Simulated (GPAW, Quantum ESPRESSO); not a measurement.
The F K edge of atom 2 in CaF2 (Fluorite, Fm-3m), with 4 Ca at 2.37 Å (tetrahedral, site symmetry -43m), was computed in 2 ways: full core hole (charged cell) and no core hole. Program and functional: Quantum ESPRESSO XSpectra, PBE, Lorentzian half width 0.3 eV up to 4 eV, rising linearly to 2.5 eV at 25 eV; cells of 3 and 12 atoms (the run without a hole in the smaller).

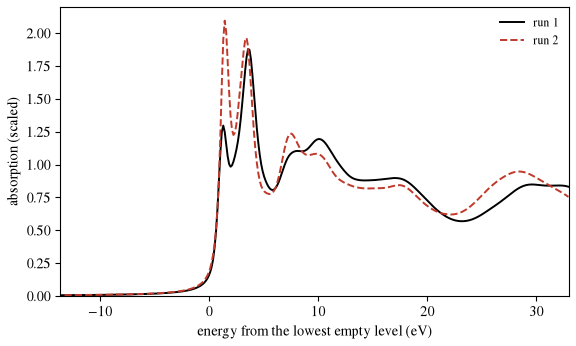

Each run is counted from its own lowest empty level or Fermi level and scaled to a mean of 1 over its first 20 eV. (XSpectra's own axis starts at xe0, in the gap; it has been shifted.)

Question: Which run is which?

Run 1: no core hole (area from −2 to 6 eV 6.7, main maxima 1.3 eV (1.30), 3.6 eV (1.88) and 10.1 eV (1.19)). Run 2: full core hole (charged cell) (area from −2 to 6 eV 7.3, main maxima 1.4 eV (2.09), 3.4 eV (1.96) and 7.4 eV (1.24)). With each curve scaled to its own mean, the area from −2 to 6 eV with the hole is 7.3 against 6.7, and the centre of weight from −1 to 20 eV moves by -0.5 eV (first and strongest maxima below 20 eV: 1.3 eV (1.30), 3.6 eV (1.88) and 10.1 eV (1.19) without the hole, 1.4 eV (2.09), 3.4 eV (1.96) and 7.4 eV (1.24) with it); the shape changes all the same, by 17 % r.m.s.

Wall times in the study that this comes from, which may hold more runs than are used here (PBE, CaF2, cutoff 57 Ry), on shared hosts:

| program | run | atoms | k-mesh | core hole | hardware | wall time |
| --- | --- | --- | --- | --- | --- | --- |
| Quantum ESPRESSO's pw.x | SCF | 3 | 8×8×8 | – | 4 MPI ranks of Arm Neoverse V2 | 8.1 s |
| Quantum ESPRESSO's xspectra.x | a stored spectrum broadened anew | 3 | 7×7×7 | – | 1 thread of Arm Neoverse V2 | 3.3 s |
| Quantum ESPRESSO's pw.x | SCF | 12 | 4×4×4 | FCH | 4 MPI ranks of Arm Neoverse V2 | 41 s |
| Quantum ESPRESSO's xspectra.x | a stored spectrum broadened anew | 12 | 4×4×4 | FCH | 1 thread of Arm Neoverse V2 | 1.1 s |

Each time is that of one step. Some steps read the files of earlier runs, which need not all be listed here.

[Hosts, paths, dates, database ids (printed as entryN), source tags and the programs' standing remarks are cut or masked in the printed files.]

[Lists of maxima count a maximum above −3 eV only where it reaches 4 % of the highest in the window and stands out from its surroundings by 2 % of it (1.5 % where it reaches 55 %); shoulders and weaker maxima are passed over, and of the rest the first, up to two pre-edge ones and the few strongest are named.]

[This study's Quantum ESPRESSO runs used version 7.5.]
